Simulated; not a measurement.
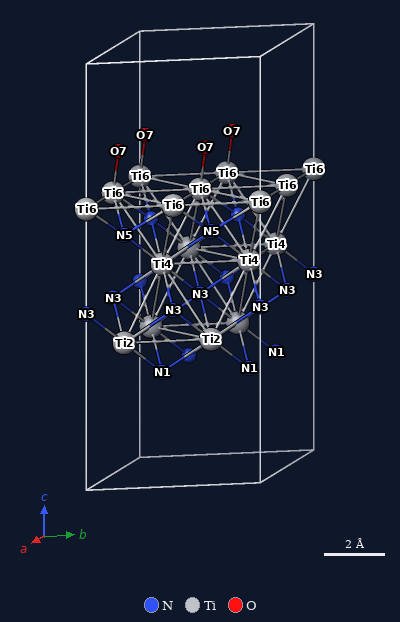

Figure 1. The starting structure (ball-and-stick view of the 2 × 2 repeat of the cell, with the vacuum cut short, seen slightly off an axis; atoms are numbered from 1 in the order of the input). An atom can appear more than once, as a periodic image.

# Ti$_{3}$N$_{3}$O: geometry relaxation (part 1 of 3)

The run: geometry relaxation of Ti$_{3}$N$_{3}$O (slab, 7 atoms in the cell). Method and program: DFT PBE, scalar-relativistic, plane waves, PAW, PAW set soft_1, no spin polarisation.

The structure derives from an entry of the Crystallography Open Database. The input holds or restrains some coordinates. Forces given for the steps count only the free coordinates. Figures and captions count atoms from 1; the log counts them from 0 in places.

Log
```
Engine: dft, aarch64-unknown-linux-gnu
Pseudopotentials: kind: paw
Pseudopotential: N, paw, valence charge 5, recommended cutoff 420 eV (normal), [file]
Pseudopotential: Ti, paw, valence charge 12, recommended cutoff 420 eV (normal), [file]
Pseudopotential: O, paw, valence charge 6, recommended cutoff 420 eV (normal), [file]
Functional definition: PBE
  parameter kappa = 0.804
  parameter beta = 0.06672455060314922
  exchange = pbe_x(kappa = kappa, mu = beta*pi^2/3)
  correlation = pbe_c(beta = beta)
Crystal: 7 atoms, lattice volume = 168.318 Å³
Basis set: ecut = 420 eV, 3205 PW (Γ), exchange–correlation on 48×48×300 points (8 copies of the dense FFT grid, shifted against one another)
Bands: 36, of which v1, the nominal top of the filled ones, is band 29 counted from 1 (28 counted from 0)
Symmetry: 2 space group operations
Space group: Cm (ITA 8), of the structure as read, at distance tolerance 5.5e-5 Å
k-points: 25 of 81 (time reversal used)
Non-local potential: N, projectors of the file, l = 0: 2, l = 1: 2, l = 2: 1
Non-local potential: Ti, projectors of the file, l = 0: 3, l = 1: 2, l = 2: 3, l = 3: 1
Non-local potential: O, projectors of the file, l = 0: 2, l = 1: 2, l = 2: 1
PAW form: soft (Blöchl's): semilocal exchange-correlation on the pseudo side does not see the compensation charge
PAW one-centre angular grid: N, 110 points (default); XC on 64 Gauss nodes
PAW one-centre angular grid: Ti, 590 points (default); XC on 64 Gauss nodes
PAW one-centre angular grid: O, 110 points (default); XC on 64 Gauss nodes
Initial density: superposition of atomic densities (neutral atoms: chi_scale 0, normalization atom)
Initial wavefunctions: pseudopotential atomic-orbital guess
Functional: x = pbe(κ = 0.804, μ = 0.2195149727645171), c = pbe(β = 0.06672455060314922)
SCF iter   1: F=—  HF=-9232.928295 eV  |F-HF|=—  |Δ(HF+E_count)|=         —  Δρ=1.43e-1  dr2=5.88e1  ethr=3.10e-3  p=-0.000 e·Å  D=-1.01e-7 V/Å  ΔV_dip=0.00 eV  dr2_dipole=1.93e0  V_vac-E_F(+/−)=9.11/9.11 eV  ⟨swp⟩=7.9  Hψ=4667  notcnv=0
efield: sawtooth ramp at fractional position 0.8431 (placed from the atoms, in the widest stretch of the axis that holds none; the zero of the levels goes with the place), width 0.0400; the density the first Hamiltonian is built on has a dipole p = -0.000 e·Å; the dipole correction subtracts the counter field D = -1.01e-7 V/Å, which shifts the + side's vacuum level by +0.00 eV against the − side's; the planar-averaged density in the ramp window peaks in size at 2.7e-6 e/Å³
preconditioner: auto → LDOS  [metal: Δε(μ)=0.022 eV  Ē_g=10.129 eV  σ=0.100 eV  W_gap=0.12  n_scr=14 (ndim 8)  ℏωp=16.4 eV  f_vac=0.525  D(μ)=2.00/eV (n_scr^D=10)  β→1.0]
SCF iter   2: F=—  HF=-9262.034654 eV  |F-HF|=—  |Δ(HF+E_count)|=    2.91e1  Δρ=4.21e-1  dr2=5.17e2  ethr=3.10e-3  p=0.016 e·Å  D=1.77e-2 V/Å  ΔV_dip=-0.38 eV  dr2_dipole=1.38e1  V_vac-E_F(+/−)=10.44/10.82 eV  ⟨swp⟩=7.4  Hψ=3186  notcnv=0  defer=66  recentre
SCF iter   3: F=—  HF=-9226.446017 eV  |F-HF|=—  |Δ(HF+E_count)|=    3.56e1  Δρ=7.41e-2  dr2=2.05e1  ethr=3.10e-3  p=-0.025 e·Å  D=-2.66e-2 V/Å  ΔV_dip=0.57 eV  dr2_dipole=9.60e-1  V_vac-E_F(+/−)=8.66/8.09 eV  ⟨swp⟩=5.9  Hψ=2899  notcnv=0  defer=44
SCF iter   4: F=—  HF=-9225.166073 eV  |F-HF|=—  |Δ(HF+E_count)|=    1.28e0  Δρ=4.30e-2  dr2=3.21e1  ethr=3.10e-3  p=-0.008 e·Å  D=-8.86e-3 V/Å  ΔV_dip=0.19 eV  dr2_dipole=1.10e1  V_vac-E_F(+/−)=8.43/8.24 eV  ⟨swp⟩=4.6  Hψ=2075  notcnv=0  defer=54
SCF iter   5: F=—  HF=-9224.463096 eV  |F-HF|=—  |Δ(HF+E_count)|=   7.03e-1  Δρ=1.60e-2  dr2=8.53e-1  ethr=3.10e-3  p=-0.014 e·Å  D=-1.54e-2 V/Å  ΔV_dip=0.33 eV  dr2_dipole=2.34e-1  V_vac-E_F(+/−)=8.51/8.17 eV  ⟨swp⟩=4.2  Hψ=1845  notcnv=0  defer=43
SCF iter   6: F=—  HF=-9224.383125 eV  |F-HF|=—  |Δ(HF+E_count)|=   8.00e-2  Δρ=9.54e-3  dr2=7.40e-1  ethr=1.50e-3  p=-0.025 e·Å  D=-2.71e-2 V/Å  ΔV_dip=0.58 eV  dr2_dipole=2.41e-1  V_vac-E_F(+/−)=8.83/8.24 eV  ⟨swp⟩=4.7  Hψ=1980  notcnv=0  defer=41
SCF iter   7: F=—  HF=-9224.374603 eV  |F-HF|=—  |Δ(HF+E_count)|=   8.52e-3  Δρ=6.58e-3  dr2=1.35e-1  ethr=1.30e-3  p=-0.031 e·Å  D=-3.32e-2 V/Å  ΔV_dip=0.72 eV  dr2_dipole=4.43e-4  V_vac-E_F(+/−)=8.91/8.19 eV  ⟨swp⟩=2.3  Hψ=1138  notcnv=0  defer=44
SCF iter   8: F=—  HF=-9224.366400 eV  |F-HF|=—  |Δ(HF+E_count)|=   8.20e-3  Δρ=3.14e-3  dr2=3.38e-2  ethr=2.38e-4  p=-0.029 e·Å  D=-3.08e-2 V/Å  ΔV_dip=0.66 eV  dr2_dipole=3.21e-3  V_vac-E_F(+/−)=8.84/8.17 eV  ⟨swp⟩=1.8  Hψ=1025  notcnv=0  defer=44
SCF iter   9: F=—  HF=-9224.363367 eV  |F-HF|=—  |Δ(HF+E_count)|=   3.03e-3  Δρ=8.49e-4  dr2=6.42e-3  ethr=5.93e-5  p=-0.028 e·Å  D=-3.00e-2 V/Å  ΔV_dip=0.65 eV  dr2_dipole=2.59e-3  V_vac-E_F(+/−)=8.81/8.16 eV  ⟨swp⟩=2.5  Hψ=1272  notcnv=0  defer=44
SCF iter  10: F=—  HF=-9224.363342 eV  |F-HF|=—  |Δ(HF+E_count)|=   2.42e-5  Δρ=2.18e-4  dr2=1.33e-4  ethr=1.13e-5  p=-0.027 e·Å  D=-2.86e-2 V/Å  ΔV_dip=0.62 eV  dr2_dipole=2.87e-5  V_vac-E_F(+/−)=8.80/8.18 eV  ⟨swp⟩=2.2  Hψ=1291  notcnv=0  defer=45
SCF iter  11: F=—  HF=-9224.363350 eV  |F-HF|=—  |Δ(HF+E_count)|=   7.16e-6  Δρ=9.14e-5  dr2=1.74e-5  ethr=2.34e-7  p=-0.026 e·Å  D=-2.85e-2 V/Å  ΔV_dip=0.61 eV  dr2_dipole=6.13e-7  V_vac-E_F(+/−)=8.80/8.18 eV  ⟨swp⟩=2.5  Hψ=1514  notcnv=0  defer=45
SCF iter  12: F=-9224.363349 eV  HF=-9224.363350 eV  |F-HF|=5.50e-7  |Δ(HF+E_count)|=   8.99e-8  Δρ=2.98e-5  dr2=1.59e-6  ethr=2.74e-8  p=-0.026 e·Å  D=-2.83e-2 V/Å  ΔV_dip=0.61 eV  dr2_dipole=5.78e-8  V_vac-E_F(+/−)=8.80/8.19 eV  ⟨swp⟩=16.4  Hψ=5021  notcnv=0
SCF 1 converged in 12 iterations: F = -9224.363349 eV  dr2 = 1.59e-6
  greatest PAW one-centre occupation: 0.999 electrons in one spin orbital (limit 2), on the Ti atom at site 1 (counted from 0), in its partial waves of l = 0
relax step   1: F+E_penalty+E_count = -9224.36334911 eV  Δ(F+E_penalty+E_count) = +0.000e0 eV  max|allowed force component| = 5.213e0 eV/Å  Δτ_max = 0.0000 Å  (12 SCF iters, dr2 threshold 1.56e-5 eV, accepted)
Initial density: handed on by an earlier stage of this run
Initial wavefunctions: those handed on with the density
iter 1 solved again at ethr=6.39e-4 eV; its pass at ethr=3.10e-3 eV (dr2=3.64e-1 eV) is discarded
SCF iter   1: F=—  HF=-9224.878103 eV  |F-HF|=—  |Δ(HF+E_count)|=         —  Δρ=9.22e-3  dr2=3.48e-1  ethr=6.39e-4  p=-0.026 e·Å  D=-2.83e-2 V/Å  ΔV_dip=0.61 eV  dr2_dipole=1.41e-1  V_vac-E_F(+/−)=8.72/8.11 eV  ⟨swp⟩=1.8  Hψ=3264  notcnv=0  defer=49
efield: sawtooth ramp at fractional position 0.8431 (handed on by an earlier solve), width 0.0400; the density the first Hamiltonian is built on has a dipole p = -0.026 e·Å; the dipole correction subtracts the counter field D = -2.83e-2 V/Å, which shifts the + side's vacuum level by +0.61 eV against the − side's; the planar-averaged density in the ramp window peaks in size at 1.3e-6 e/Å³
preconditioner: auto → LDOS  [metal: Δε(μ)=0.071 eV  Ē_g=8.069 eV  σ=0.100 eV  W_gap=0.37  n_scr=14 (ndim 8)  ℏωp=16.4 eV  f_vac=0.540  D(μ)=2.87/eV (n_scr^D=12)  β→1.0]
SCF iter   2: F=—  HF=-9224.854512 eV  |F-HF|=—  |Δ(HF+E_count)|=   2.36e-2  Δρ=5.11e-3  dr2=3.47e-2  ethr=6.10e-4  p=0.020 e·Å  D=2.12e-2 V/Å  ΔV_dip=-0.46 eV  dr2_dipole=3.95e-3  V_vac-E_F(+/−)=7.73/8.19 eV  ⟨swp⟩=2.9  Hψ=1519  notcnv=0  defer=49
SCF iter   3: F=—  HF=-9224.845874 eV  |F-HF|=—  |Δ(HF+E_count)|=   8.64e-3  Δρ=9.29e-4  dr2=4.78e-3  ethr=6.08e-5  p=0.003 e·Å  D=2.73e-3 V/Å  ΔV_dip=-0.06 eV  dr2_dipole=1.20e-3  V_vac-E_F(+/−)=8.13/8.19 eV  ⟨swp⟩=3.0  Hψ=1531  notcnv=0  defer=49
SCF iter   4: F=—  HF=-9224.845900 eV  |F-HF|=—  |Δ(HF+E_count)|=   2.68e-5  Δρ=9.47e-4  dr2=2.72e-3  ethr=8.38e-6  p=0.004 e·Å  D=3.87e-3 V/Å  ΔV_dip=-0.08 eV  dr2_dipole=2.26e-4  V_vac-E_F(+/−)=8.11/8.19 eV  ⟨swp⟩=2.3  Hψ=1244  notcnv=0  defer=49
SCF iter   5: F=—  HF=-9224.845599 eV  |F-HF|=—  |Δ(HF+E_count)|=   3.02e-4  Δρ=9.36e-5  dr2=1.52e-5  ethr=4.78e-6  p=0.004 e·Å  D=4.74e-3 V/Å  ΔV_dip=-0.10 eV  dr2_dipole=2.82e-6  V_vac-E_F(+/−)=8.09/8.19 eV  ⟨swp⟩=2.0  Hψ=1100  notcnv=0  defer=49
SCF iter   6: F=-9224.845607 eV  HF=-9224.845613 eV  |F-HF|=5.86e-6  |Δ(HF+E_count)|=   1.41e-5  Δρ=4.88e-5  dr2=9.15e-6  ethr=2.67e-8  p=0.005 e·Å  D=4.85e-3 V/Å  ΔV_dip=-0.10 eV  dr2_dipole=2.85e-6  V_vac-E_F(+/−)=8.09/8.19 eV  ⟨swp⟩=14.6  Hψ=4417  notcnv=0
SCF 2 converged in 6 iterations: F = -9224.845607 eV  dr2 = 9.15e-6
relax step   2: F+E_penalty+E_count = -9224.84560691 eV  Δ(F+E_penalty+E_count) = -4.823e-1 eV  max|allowed force component| = 2.313e0 eV/Å  Δτ_max = 0.0897 Å  (6 SCF iters, dr2 threshold 1.00e-4 eV, accepted)
iter 1 solved again at ethr=1.39e-3 eV; its pass at ethr=3.10e-3 eV (dr2=7.93e-1 eV) is discarded
SCF iter   1: F=—  HF=-9225.107525 eV  |F-HF|=—  |Δ(HF+E_count)|=         —  Δρ=8.78e-3  dr2=7.25e-1  ethr=1.39e-3  p=0.005 e·Å  D=4.85e-3 V/Å  ΔV_dip=-0.10 eV  dr2_dipole=4.03e-1  V_vac-E_F(+/−)=7.96/8.07 eV  ⟨swp⟩=1.4  Hψ=3431  notcnv=0  defer=40
efield: sawtooth ramp at fractional position 0.8431 (handed on by an earlier solve), width 0.0400; the density the first Hamiltonian is built on has a dipole p = 0.005 e·Å; the dipole correction subtracts the counter field D = 4.85e-3 V/Å, which shifts the + side's vacuum level by -0.10 eV against the − side's; the planar-averaged density in the ramp window peaks in size at 2.1e-6 e/Å³
preconditioner: auto → LDOS  [metal: Δε(μ)=0.016 eV  Ē_g=8.138 eV  σ=0.100 eV  W_gap=0.09  n_scr=14 (ndim 8)  ℏωp=16.4 eV  f_vac=0.543  D(μ)=3.19/eV (n_scr^D=12)  β→1.0]
SCF iter   2: F=—  HF=-9225.068227 eV  |F-HF|=—  |Δ(HF+E_count)|=   3.93e-2  Δρ=4.08e-3  dr2=2.78e-2  ethr=1.27e-3  p=0.056 e·Å  D=6.03e-2 V/Å  ΔV_dip=-1.30 eV  dr2_dipole=3.90e-4  V_vac-E_F(+/−)=6.87/8.17 eV  ⟨swp⟩=2.7  Hψ=1434  notcnv=0  defer=40
SCF iter   3: F=—  HF=-9225.064610 eV  |F-HF|=—  |Δ(HF+E_count)|=   3.62e-3  Δρ=1.28e-3  dr2=9.66e-3  ethr=4.87e-5  p=0.043 e·Å  D=4.58e-2 V/Å  ΔV_dip=-0.99 eV  dr2_dipole=2.97e-3  V_vac-E_F(+/−)=7.20/8.19 eV  ⟨swp⟩=2.2  Hψ=1558  notcnv=0  defer=43
SCF iter   4: F=—  HF=-9225.064398 eV  |F-HF|=—  |Δ(HF+E_count)|=   2.12e-4  Δρ=9.74e-4  dr2=3.24e-3  ethr=1.69e-5  p=0.044 e·Å  D=4.72e-2 V/Å  ΔV_dip=-1.02 eV  dr2_dipole=9.31e-4  V_vac-E_F(+/−)=7.17/8.19 eV  ⟨swp⟩=2.0  Hψ=1072  notcnv=0  defer=43
SCF iter   5: F=—  HF=-9225.064085 eV  |F-HF|=—  |Δ(HF+E_count)|=   3.13e-4  Δρ=1.37e-4  dr2=1.12e-4  ethr=5.68e-6  p=0.046 e·Å  D=4.91e-2 V/Å  ΔV_dip=-1.06 eV  dr2_dipole=1.68e-6  V_vac-E_F(+/−)=7.13/8.19 eV  ⟨swp⟩=2.1  Hψ=1117  notcnv=0  defer=43
SCF iter   6: F=-9225.064081 eV  HF=-9225.064097 eV  |F-HF|=1.64e-5  |Δ(HF+E_count)|=   1.16e-5  Δρ=6.28e-5  dr2=2.51e-5  ethr=1.75e-7  p=0.046 e·Å  D=4.94e-2 V/Å  ΔV_dip=-1.07 eV  dr2_dipole=3.39e-7  V_vac-E_F(+/−)=7.13/8.19 eV  ⟨swp⟩=12.8  Hψ=4879  notcnv=0
SCF 3 converged in 6 iterations: F = -9225.064081 eV  dr2 = 2.51e-5
relax step   3: F+E_penalty+E_count = -9225.06408051 eV  Δ(F+E_penalty+E_count) = -2.185e-1 eV  max|allowed force component| = 1.527e0 eV/Å  Δτ_max = 0.1468 Å  (6 SCF iters, dr2 threshold 1.00e-4 eV, accepted)
iter 1 solved again at ethr=8.71e-4 eV; its pass at ethr=3.10e-3 eV (dr2=4.97e-1 eV) is discarded
SCF iter   1: F=—  HF=-9225.469908 eV  |F-HF|=—  |Δ(HF+E_count)|=         —  Δρ=1.06e-2  dr2=4.81e-1  ethr=8.71e-4  p=0.046 e·Å  D=4.94e-2 V/Å  ΔV_dip=-1.07 eV  dr2_dipole=2.33e-1  V_vac-E_F(+/−)=7.01/8.07 eV  ⟨swp⟩=1.4  Hψ=3901  notcnv=0  defer=30
efield: sawtooth ramp at fractional position 0.8431 (handed on by an earlier solve), width 0.0400; the density the first Hamiltonian is built on has a dipole p = 0.046 e·Å; the dipole correction subtracts the counter field D = 4.94e-2 V/Å, which shifts the + side's vacuum level by -1.07 eV against the − side's; the planar-averaged density in the ramp window peaks in size at 1.7e-6 e/Å³
preconditioner: auto → LDOS  [metal: Δε(μ)=0.035 eV  Ē_g=8.164 eV  σ=0.100 eV  W_gap=0.19  n_scr=14 (ndim 8)  ℏωp=16.4 eV  f_vac=0.544  D(μ)=3.02/eV (n_scr^D=12)  β→1.0]
SCF iter   2: F=—  HF=-9225.442992 eV  |F-HF|=—  |Δ(HF+E_count)|=   2.69e-2  Δρ=4.13e-3  dr2=2.78e-2  ethr=8.45e-4  p=0.076 e·Å  D=8.12e-2 V/Å  ΔV_dip=-1.75 eV  dr2_dipole=2.34e-3  V_vac-E_F(+/−)=6.38/8.14 eV  ⟨swp⟩=2.7  Hψ=1708  notcnv=0  defer=30
SCF iter   3: F=—  HF=-9225.439377 eV  |F-HF|=—  |Δ(HF+E_count)|=   3.61e-3  Δρ=2.86e-3  dr2=1.76e-2  ethr=4.87e-5  p=0.076 e·Å  D=8.14e-2 V/Å  ΔV_dip=-1.75 eV  dr2_dipole=7.82e-4  V_vac-E_F(+/−)=6.40/8.16 eV  ⟨swp⟩=2.6  Hψ=1955  notcnv=0  defer=42
SCF iter   4: F=—  HF=-9225.436019 eV  |F-HF|=—  |Δ(HF+E_count)|=   3.36e-3  Δρ=1.22e-3  dr2=4.36e-3  ethr=3.09e-5  p=0.076 e·Å  D=8.16e-2 V/Å  ΔV_dip=-1.76 eV  dr2_dipole=3.28e-4  V_vac-E_F(+/−)=6.40/8.16 eV  ⟨swp⟩=2.3  Hψ=1647  notcnv=0  defer=42
SCF iter   5: F=—  HF=-9225.435502 eV  |F-HF|=—  |Δ(HF+E_count)|=   5.16e-4  Δρ=2.08e-4  dr2=5.56e-5  ethr=7.65e-6  p=0.076 e·Å  D=8.20e-2 V/Å  ΔV_dip=-1.77 eV  dr2_dipole=3.14e-6  V_vac-E_F(+/−)=6.39/8.16 eV  ⟨swp⟩=2.6  Hψ=1292  notcnv=0  defer=42
SCF iter   6: F=-9225.435582 eV  HF=-9225.435570 eV  |F-HF|=1.19e-5  |Δ(HF+E_count)|=   6.79e-5  Δρ=6.08e-5  dr2=2.98e-6  ethr=9.76e-8  p=0.076 e·Å  D=8.18e-2 V/Å  ΔV_dip=-1.76 eV  dr2_dipole=1.08e-7  V_vac-E_F(+/−)=6.40/8.16 eV  ⟨swp⟩=13.5  Hψ=4381  notcnv=0
SCF 4 converged in 6 iterations: F = -9225.435582 eV  dr2 = 2.98e-6
relax step   4: F+E_penalty+E_count = -9225.43558200 eV  Δ(F+E_penalty+E_count) = -3.715e-1 eV  max|allowed force component| = 2.134e0 eV/Å  Δτ_max = 0.1952 Å  (6 SCF iters, dr2 threshold 1.00e-4 eV, accepted)
iter 1 solved again at ethr=5.02e-4 eV; its pass at ethr=3.10e-3 eV (dr2=2.86e-1 eV) is discarded
```

Run time: the PBE relaxation behind this (7 atoms in its input) took 69 s of wall time on 2 threads of Arm Neoverse V2, with a peak memory of 0.44 GiB. The command was `dft run input.yaml --threads 2 --pin off --max-ram 6144MiB --backend cpu --events-out ev --progress --plain --runs-dir out`. The host was shared with other jobs. The program was a development build.
